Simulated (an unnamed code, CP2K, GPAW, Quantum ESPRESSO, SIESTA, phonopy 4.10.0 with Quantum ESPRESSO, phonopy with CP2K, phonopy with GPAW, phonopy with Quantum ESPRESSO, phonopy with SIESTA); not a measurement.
## SnS (F-43m): zone-centre modes from displaced atoms

Is this structure of SnS (F-43m) stable at the zone centre, and do the programs agree?

Program: Quantum ESPRESSO 7.5. Level of theory: DFT LDA, plane waves, GBRV ultrasoft pseudopotentials (first level). Results are calculated unless marked as measured.

### Step 1. The starting structure

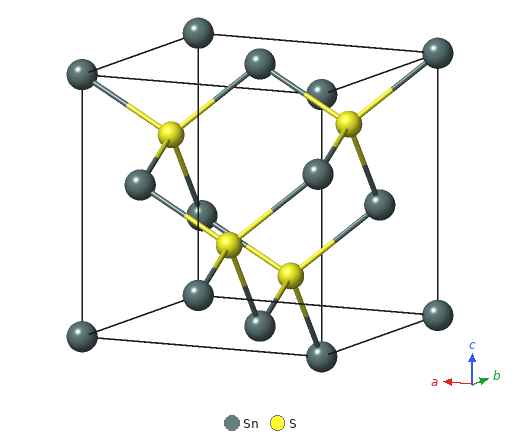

The starting structure, seen from a free direction (tin teal, sulfur yellow). This picture shows the conventional cell, with its axes. Bonds to atoms that aren't drawn are left out. Some periodic images of atoms are drawn too.

### Step 2. A probe with smearing

A cheap run with smearing and empty bands tells whether the crystal has a gap, which sets the smearing width and the k meshes later on.

This step: DFT LDA, scalar-relativistic, plane waves, PAW; PAW set soft_1 (unnamed code).

input.yaml reads:

```yaml
crystal:
  lattice:
    - [-3.265142, 0.0, 3.265142]
    - [0.0, 3.265142, 3.265142]
    - [-3.265142, 3.265142, 0.0]
  atoms:
    - { symbol: Sn, position: [0.0, 0.0, 0.0] }
    - { symbol: S, position: [0.75, 0.75, 0.75] }
kpoints:
  mp_grid: { grid: [6, 6, 6] }
hamiltonian:
  xc: lda
  pseudopotentials: { kind: paw, paw: { folder: soft_1 }, xc_functional: pbe }
scf:
  occupations: { method: gaussian, width: 0.1 }
output:
  forces: true
  stress: true
  eigenvalues: true
```

Launch:

```bash
$ dft run input.yaml --threads 4 --pin off --max-ram 9216MiB --backend cpu --events-out ev --progress --plain --runs-dir out
```

Numbers of over 12 decimals in the logs are rounded to 6 here.

Log:

```text
Engine: dft, x86_64-unknown-linux-gnu
Pseudopotentials: kind: paw
Pseudopotential: Sn, paw, valence charge 14, recommended cutoff 420 eV (normal), soft_1/Sn.paw
Pseudopotential: S, paw, valence charge 6, recommended cutoff 420 eV (normal), soft_1/S.paw
Functional definition: SPW92
  exchange = slater_x
  correlation = pw_c
Crystal: 2 atoms, lattice volume = 69.620 Å³
Basis set: ecut = 420 eV, 1363 PW (Γ)
Bands: 14, of which v1, the nominal top of the filled ones, is band 10 counted from 1 (9 counted from 0)
Symmetry: 24 space group operations
Space group: F-43m (ITA 216), of the structure as read, at distance tolerance 4.1e-5 Å
k-points: 16 of 216 (time reversal used)
Non-local potential: Sn, projectors of the file, l = 0: 2, l = 1: 2, l = 2: 2, l = 3: 1
Non-local potential: S, projectors of the file, l = 0: 2, l = 1: 2, l = 2: 1
[...]
E_ewald      = -1321.284484
  E_core_change = 0.578089  (= ΣΔE_core)
  E_smearing   = -0.001083  (= −TS)
  E_closure    = -0.000000  (closes the sum)
  Σ components = -6749.218047   (vs F -6749.218047, Δ=0.00e0)
--- Forces (eV/Å), atoms counted from 1 ---
  atom   1  Sn     0.00000000    -0.00000000     0.00000000
  atom   2  S      0.00000000     0.00000000     0.00000000
  max |Σ_I F_I| component: 6.20e-16 eV/Å
--- Stress (GPa, compression-positive) ---
       -2.892716       0.000000       0.000000
       -0.000000      -2.892716       0.000000
        0.000000       0.000000      -2.892716
  P = ⅓ Tr σ = -2.8927 GPa (-28.927 kbar)
--- Band table (eV; the first three rows and the last of 16) ---
  k-point 0: bands = [... 6 lower, -0.5800, 2.1933, 2.1933, 2.1933, 6.2681, 6.2681, 6.2681, 9.6759]
  k-point 1: bands = [... 6 lower, -1.1886, 2.0528, 2.0528, 2.4578, 6.2058, 6.5132, 6.5132, 10.6492]
  k-point 2: bands = [... 6 lower, -2.1594, 1.8127, 1.8127, 2.5031, 6.8629, 6.8629, 6.9210, 11.0773]
  k-point 15: bands = [... 6 lower, -2.8427, 0.7915, 0.8468, 4.3755, 5.5237, 7.5557, 8.7824, 9.7631]
[key lines of the parts left out:]
SCF converged after 7 iterations
Free energy (F): -6749.218047 eV
Fermi energy:    4.502022 eV
```

Elapsed: 1.8 s, on 4 threads of Intel Xeon at 2.50GHz (Skylake/Cascade Lake), shared host; peak memory 0.33 GiB.

Numbers from this step:

| Item | Value |
| --- | --- |
| pressure | -2.893 GPa |
| volume per atom | 34.81 Å³ |
| gap on the k-mesh | 0.2008 eV |

A gap of 0.20 eV on this mesh is too small to trust, so smearing is kept; the start stands at -2.9 GPa.

### Step 3. Relaxing the cell, Quantum ESPRESSO LDA

A level has its own equilibrium cell, which is sought here; levels that aren't relaxed below take the first one's cell. Plane waves with GBRV ultrasoft potentials: the basis doesn't move with the atoms and converges with the cutoff.

This step: DFT LDA, plane waves, GBRV ultrasoft pseudopotentials (Quantum ESPRESSO 7.5).

relax.py reads:

```python
import os
import numpy as np
from ase.io import read, write
from ase.calculators.espresso import Espresso, EspressoProfile
from ase.constraints import FixSymmetry
from ase.optimize import BFGS
from ase.filters import FrechetCellFilter

def calculator(label):
    return Espresso(profile=EspressoProfile(command='mpirun -n 4 pw.x -nk 4', pseudo_dir=os.path.abspath('pseudo')), directory=label,
                    pseudopotentials={'Sn': 'Sn.upf', 'S': 'S.upf'}, kpts=(8, 8, 8),
                    input_data=dict(ecutwfc=54.0, ecutrho=324.0, occupations='smearing', smearing='fd', degauss=0.00735, conv_thr=1e-10,
                                    mixing_beta=0.7, electron_maxstep=200, tprnfor=True, tstress=True))

atoms = read('POSCAR')
atoms.set_constraint(FixSymmetry(atoms, symprec=1e-3))
atoms.calc = calculator('relax')
opt = BFGS(FrechetCellFilter(atoms), trajectory='relax.traj')
if not opt.run(fmax=0.002, steps=80):
    raise RuntimeError('relaxation not converged')
print('cell', atoms.cell.cellpar().round(4), 'volume per atom', round(atoms.get_volume() / len(atoms), 4))
```

POSCAR reads:

```
Sn S 
 1.0000000000000000
    -3.2651420000000000    0.0000000000000000    3.2651420000000000
     0.0000000000000000    3.2651420000000000    3.2651420000000000
    -3.2651420000000000    3.2651420000000000    0.0000000000000000
 Sn  S  
   1   1
Direct
 -0.0000000000000000  0.0000000000000000 -0.0000000000000000
  0.7500000000000000  0.7500000000000000  0.7500000000000000
```

Launch:

```bash
$ python relax.py
```

Log:

```text
[clock times left out]
Step          Energy          fmax
BFGS:    0    -2489.830786        0.774069
BFGS:    1    -2489.850083        0.657347
BFGS:    2    -2489.884332        0.052883
BFGS:    3    -2489.886466        0.003662
BFGS:    4    -2489.886352        0.000144
cell [ 4.461  4.461  4.461 60.    60.    60.   ] volume per atom 31.3876
```

Step by step:

```
step  energy less that of the first step (eV)  volume (Å³)
   1                                   0.0000        69.62
   2                                  -0.0193        68.48
   3                                  -0.0535        62.37
   4                                  -0.0557        62.80
   5                                  -0.0556        62.78
```

```
conventional cell, symmetrised  before  after  change
                         a (Å)   6.530  6.309  -3.4 %
                         b (Å)   6.530  6.309  -3.4 %
                         c (Å)   6.530  6.309  -3.4 %
              volume (Å³/atom)   34.81  31.39  -9.8 %
```

Final coordinates:

```cif
data_structure
_symmetry_space_group_name_H-M 'P 1'
_symmetry_Int_Tables_number 1
_cell_length_a 4.4610
_cell_length_b 4.4610
_cell_length_c 4.4610
_cell_angle_alpha 60.000
_cell_angle_beta 60.000
_cell_angle_gamma 60.000
_cell_volume 62.78
loop_
_atom_site_label
_atom_site_type_symbol
_atom_site_fract_x
_atom_site_fract_y
_atom_site_fract_z
_atom_site_occupancy
Sn1 Sn 0.00000 0.00000 0.00000 1
S2 S 0.75000 0.75000 0.75000 1
```

Numbers from this step:

* volume per atom: 31.39 Å³

The cutoff is raised for this step, since the stress converges more slowly than the forces and a low one would shrink the cell.

### Step 4. Displaced cells, Quantum ESPRESSO LDA (own cell)

At the zone centre all cells move alike, so single atoms of the unit cell are moved, by 0.02 Å along the few directions that symmetry leaves unlike.

forces.py reads:

```python
import os
import numpy as np
from ase.io import read, write
from ase.calculators.espresso import Espresso, EspressoProfile
from glob import glob

def calculator(label):
    return Espresso(profile=EspressoProfile(command='mpirun -n 4 pw.x -nk 4', pseudo_dir=os.path.abspath('pseudo')), directory=label,
                    pseudopotentials={'Sn': 'Sn.upf', 'S': 'S.upf'}, kpts=(8, 8, 8),
                    input_data=dict(ecutwfc=40.0, ecutrho=240.0, occupations='smearing', smearing='fd', degauss=0.00735, conv_thr=1e-10,
                                    mixing_beta=0.7, electron_maxstep=200, tprnfor=True, tstress=False))

forces = []
for name in sorted(glob('POSCAR-*')):
    atoms = read(name, format='vasp')
    atoms.calc = calculator(name.replace('POSCAR', 'disp'))
    forces.append(atoms.get_forces())
    print(name, 'energy', round(atoms.get_potential_energy(), 6), 'eV  largest force', round(float(abs(forces[-1]).max()), 5), 'eV/A', flush=True)
np.save('forces.npy', np.array(forces))
```

POSCAR reads:

```
Sn S 
 1.0000000000000000
    -3.1544192999999989    0.0000000000000000    3.1544192999999989
     0.0000000000000000    3.1544192999999954    3.1544192999999985
    -3.1544192999999989    3.1544192999999958    0.0000000000000000
 Sn  S  
   1   1
Direct
 -0.0000000000000000  0.0000000000000000  0.0000000000000000
  0.7500000000000002  0.7500000000000000  0.7499999999999999
```

displace.py reads:

```python
import phonopy
from phonopy.interface.calculator import read_crystal_structure, write_supercells_with_displacements

cell, info = read_crystal_structure('POSCAR', interface_mode='vasp')
ph = phonopy.Phonopy(cell, supercell_matrix=[1, 1, 1], primitive_matrix='P')
ph.generate_displacements(distance=0.02)
write_supercells_with_displacements('vasp', ph.supercell, ph.supercells_with_displacements)
ph.save('phonopy_disp.yaml')
print(len(ph.supercells_with_displacements), 'displaced supercells of', len(ph.supercell), 'atoms')
```

Launch:

```bash
$ python displace.py
$ python forces.py
```

Log:

```text
POSCAR-001 energy -2489.760735 eV  largest force 0.03615 eV/A
POSCAR-002 energy -2489.760672 eV  largest force 0.03621 eV/A
```

Hardware: 4 MPI ranks.

The largest force component is 0.036 eV/Å. The forces are taken at 40 Ry, well under the cutoff of the relaxation, so they carry a larger basis error.

### Step 5. From forces to phonons, Quantum ESPRESSO LDA (own cell)

Forces over shifts give the constants, symmetry fills in the rest, and the drift of the forces is removed so that the acoustic modes vanish at Γ.

phonons.py reads:

```python
import numpy as np
import phonopy

ph = phonopy.load('phonopy_disp.yaml', produce_fc=False, is_nac=False)
f = np.load('forces.npy')
ph.forces = f - f.mean(axis=1, keepdims=True)
ph.produce_force_constants()
ph.symmetrize_force_constants()
ph.run_qpoints([[0, 0, 0]])
print('THz', np.round(ph.qpoints.frequencies[0], 3))
ph.set_irreps([0, 0, 0], degeneracy_tolerance=0.05)
ph.show_irreps()
```

Launch:

```bash
$ python phonons.py
```

Log:

```text
THz [-0.     0.     0.     4.977  4.977  4.977]

-------------------------------
  Irreducible representations
-------------------------------
q-point: [0. 0. 0.]
Point group: -43m
Point group at q-point: -43m

Original rotation matrices:

     1         2         3         4         5         6
 --------  --------  --------  --------  --------  --------
  1  0  0  -1 -1 -1   0  1  0   0  0  1   0  0  1   1  0  0
  0  1  0   0  0  1   1  0  0  -1 -1 -1  -1 -1 -1   0  1  0
  0  0  1   1  0  0  -1 -1 -1   0  1  0   1  0  0  -1 -1 -1

     7         8         9        10        11        12
 --------  --------  --------  --------  --------  --------
 -1 -1 -1   0  1  0   0  0  1   1  0  0  -1 -1 -1   0  1  0
  0  0  1   1  0  0   0  1  0   0  0  1   1  0  0  -1 -1 -1
  0  1  0   0  0  1  -1 -1 -1   0  1  0   0  0  1   1  0  0

    13        14        15        16        17        18
 --------  --------  --------  --------  --------  --------
  1  0  0  -1 -1 -1   0  1  0   0  0  1  -1 -1 -1   0  1  0
 -1 -1 -1   0  1  0   0  0  1   1  0  0   0  1  0   0  0  1
  0  1  0   0  0  1   1  0  0  -1 -1 -1   1  0  0  -1 -1 -1

    19        20        21        22        23        24
 --------  --------  --------  --------  --------  --------
  0  0  1   1  0  0   0  1  0   0  0  1   1  0  0  -1 -1 -1
  1  0  0  -1 -1 -1  -1 -1 -1   0  1  0   0  0  1   1  0  0
  0  1  0   0  0  1   0  0  1   1  0  0  -1 -1 -1   0  1  0

Transformation matrix:

-0.500  0.000 -0.500
 0.000  0.500  0.500
 0.500  0.500  0.000

Rotation matrices after transformation matrix:

     E        S4        C2        S4        C2        sgd
 --------  --------  --------  --------  --------  --------
  1  0  0   0  1  0  -1  0  0   0 -1  0   1  0  0   0  1  0
  0  1  0  -1  0  0   0 -1  0   1  0  0   0 -1  0   1  0  0
  0  0  1   0  0 -1   0  0  1   0  0 -1   0  0 -1   0  0  1

    C2        sgd       C3        sgd       C3        S4
 --------  --------  --------  --------  --------  --------
 -1  0  0   0 -1  0   0  0  1   0  0 -1   0  0  1   0  0 -1
  0  1  0  -1  0  0   1  0  0   0  1  0  -1  0  0   0 -1  0
  0  0 -1   0  0  1   0  1  0  -1  0  0   0 -1  0   1  0  0

    C3        sgd       C3        S4        C3        S4
 --------  --------  --------  --------  --------  --------
  0  0 -1   0  0  1   0  0 -1   0  0  1   0  1  0  -1  0  0
  1  0  0   0  1  0  -1  0  0   0 -1  0   0  0  1   0  0 -1
  0 -1  0   1  0  0   0  1  0  -1  0  0   1  0  0   0  1  0

    C3        sgd       C3        sgd       C3        S4
 --------  --------  --------  --------  --------  --------
  0 -1  0   1  0  0   0 -1  0   1  0  0   0  1  0  -1  0  0
  0  0  1   0  0 -1   0  0 -1   0  0  1   0  0 -1   0  0  1
 -1  0  0   0 -1  0   1  0  0   0  1  0  -1  0  0   0 -1  0

Character table:

  1 (   0.000): T2
    ( 3,   0.0) ( 1, 180.0) ( 1, 180.0) ( 1, 180.0) ( 1, 180.0) ( 1,   0.0)
    ( 1, 180.0) ( 1,   0.0) ( 0,   0.0) ( 1,   0.0) ( 0,   0.0) ( 1, 180.0)
    ( 0,   0.0) ( 1,   0.0) ( 0,   0.0) ( 1, 180.0) ( 0,   0.0) ( 1, 180.0)
    ( 0,   0.0) ( 1,   0.0) ( 0,   0.0) ( 1,   0.0) ( 0,   0.0) ( 1, 180.0)

  4 (   4.977): T2
    ( 3,   0.0) ( 1, 180.0) ( 1, 180.0) ( 1, 180.0) ( 1, 180.0) ( 1,   0.0)
    ( 1, 180.0) ( 1,   0.0) ( 0,   0.0) ( 1,   0.0) ( 0,   0.0) ( 1, 180.0)
    ( 0,   0.0) ( 1,   0.0) ( 0,   0.0) ( 1, 180.0) ( 0,   0.0) ( 1, 180.0)
    ( 0,   0.0) ( 1,   0.0) ( 0,   0.0) ( 1,   0.0) ( 0,   0.0) ( 1, 180.0)
```

Worked out from the results:

```yaml
highest_optical_zone_centre_mode_no_lo_to_term: 166 cm⁻¹
lowest_optical_zone_centre_mode: 166 cm⁻¹
```

No LO-TO term; unit eigenvectors of the mass-weighted matrix. The modes at Γ (shares of kinetic energy by element, %):

```
mode  frequency (cm⁻¹)  symmetry  Sn %  S %
   1               0.0        T2    79   21
   2               0.0        T2    79   21
   3               0.0        T2    79   21
   4             166.0        T2    21   79
   5             166.0        T2    21   79
   6             166.0        T2    21   79
```

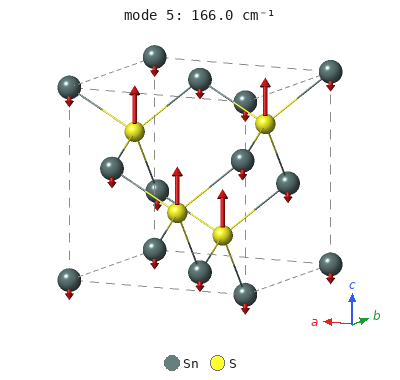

Displacement patterns of mode 5 at Γ; arrows are exaggerated. Bonds to atoms that aren't drawn are left out. Some periodic images of atoms are drawn too.

The lowest optical mode at Γ lies at 166 cm⁻¹.

### Step 6. The level's own cell, GPAW LDA

A level has its own equilibrium cell, which is sought here; levels that aren't relaxed below take the first one's cell. Plane waves don't move with the atoms and converge with the cutoff; the PAW setups add fixed atomic parts.

This step: DFT LDA, scalar-relativistic, plane waves, GPAW PAW setups (GPAW 26.7.0).

relax.py reads:

```python
import os
import numpy as np
from ase.io import read, write
from gpaw import GPAW, PW, FermiDirac
from ase.constraints import FixSymmetry
from ase.optimize import BFGS
from ase.filters import FrechetCellFilter

def calculator(label):
    return GPAW(mode=PW(650), xc='LDA', kpts={'size': (8, 8, 8), 'gamma': True}, occupations=FermiDirac(0.1),
                convergence={'forces': 1e-4, 'density': 1e-7}, maxiter=200, txt=label + '.txt')

atoms = read('POSCAR')
atoms.set_constraint(FixSymmetry(atoms, symprec=1e-3))
atoms.calc = calculator('relax')
opt = BFGS(FrechetCellFilter(atoms), trajectory='relax.traj')
if not opt.run(fmax=0.002, steps=80):
    raise RuntimeError('relaxation not converged')
print('cell', atoms.cell.cellpar().round(4), 'volume per atom', round(atoms.get_volume() / len(atoms), 4))
```

POSCAR is that of step 4.

Launch:

```bash
$ mpirun -n 4 gpaw python relax.py
```

Log:

```text
[clock times left out]
Step          Energy          fmax
BFGS:    0       -9.549545        0.097502
BFGS:    1       -9.549944        0.080831
BFGS:    2       -9.550899        0.000745
cell [ 4.4792  4.4792  4.4792 60.     60.     60.    ] volume per atom 31.7735
cell [ 4.4792  4.4792  4.4792 60.     60.     60.    ] volume per atom 31.7735
cell [ 4.4792  4.4792  4.4792 60.     60.     60.    ] volume per atom 31.7735
cell [ 4.4792  4.4792  4.4792 60.     60.     60.    ] volume per atom 31.7735
```

Relaxation path:

```
step  energy less that of the first step (eV)  volume (Å³)
   1                                   0.0000        62.78
   2                                  -0.0004        62.91
   3                                  -0.0014        63.55
```

```
conventional cell, symmetrised  before  after  change
                         a (Å)   6.309  6.335  +0.4 %
                         b (Å)   6.309  6.335  +0.4 %
                         c (Å)   6.309  6.335  +0.4 %
              volume (Å³/atom)   31.39  31.77  +1.2 %
```

Final coordinates:

```
CELL_PARAMETERS angstrom
-3.16729 0.00000 3.16729
0.00000 3.16729 3.16729
-3.16729 3.16729 0.00000
ATOMIC_POSITIONS crystal
Sn 0.00000 0.00000 0.00000
S 0.75000 0.75000 0.75000
```

Worked out from the results:

| Quantity | Value |
| --- | --- |
| volume per atom | 31.77 Å³ |

Its volume is 1.2 % above that of the first level. The cutoff is raised for this step, since the stress converges more slowly than the forces and a low one would shrink the cell.

### Step 7. Forces on displaced atoms, GPAW LDA (own cell)

forces.py reads:

```python
import os
import numpy as np
from ase.io import read, write
from gpaw import GPAW, PW, FermiDirac
from glob import glob
from ase.parallel import parprint, world

def calculator(label):
    return GPAW(mode=PW(600), xc='LDA', kpts={'size': (8, 8, 8), 'gamma': True}, occupations=FermiDirac(0.1),
                convergence={'forces': 1e-4, 'density': 1e-7}, maxiter=200, txt=label + '.txt')

forces = []
for name in sorted(glob('POSCAR-*')):
    atoms = read(name, format='vasp')
    atoms.calc = calculator(name.replace('POSCAR', 'disp'))
    forces.append(atoms.get_forces())
    parprint(name, 'energy', round(atoms.get_potential_energy(), 6), 'eV  largest force', round(float(abs(forces[-1]).max()), 5), 'eV/A', flush=True)
if world.rank == 0:
    np.save('forces.npy', np.array(forces))
```

POSCAR reads:

```
Sn S 
 1.0000000000000000
    -3.1672943999999998    0.0000000000000000    3.1672944000000007
     0.0000000000000000    3.1672944000000007    3.1672943999999998
    -3.1672943999999998    3.1672944000000012    0.0000000000000000
 Sn  S  
   1   1
Direct
  0.0000000000000000  0.0000000000000000 -0.0000000000000000
  0.7500000000000002  0.7499999999999997  0.7500000000000001
```

displace.py is that of step 4.

Launch:

```bash
$ python displace.py
$ mpirun -n 4 gpaw python forces.py
```

Log:

```text
POSCAR-001 energy -9.54096 eV  largest force 0.03397 eV/A
POSCAR-002 energy -9.54096 eV  largest force 0.03397 eV/A
```

Worked out from the results:

| Item | Value |
| --- | --- |
| net force left over, by displaced cell | 0, 0 eV/Å |

The largest force component is 0.034 eV/Å.

(Part 1 of 3 ends here.)

[Host names and launcher messages were left out of these logs when they were recorded.]

[Logs are printed without paths, hosts, clocks, repeated set-up lines and the standing remarks that a program may print on its own settings, such as how far it seeks lower states.]

[Hosts, paths, dates, database ids (printed as entryN), source tags and the programs' standing remarks are cut or masked in the printed files.]
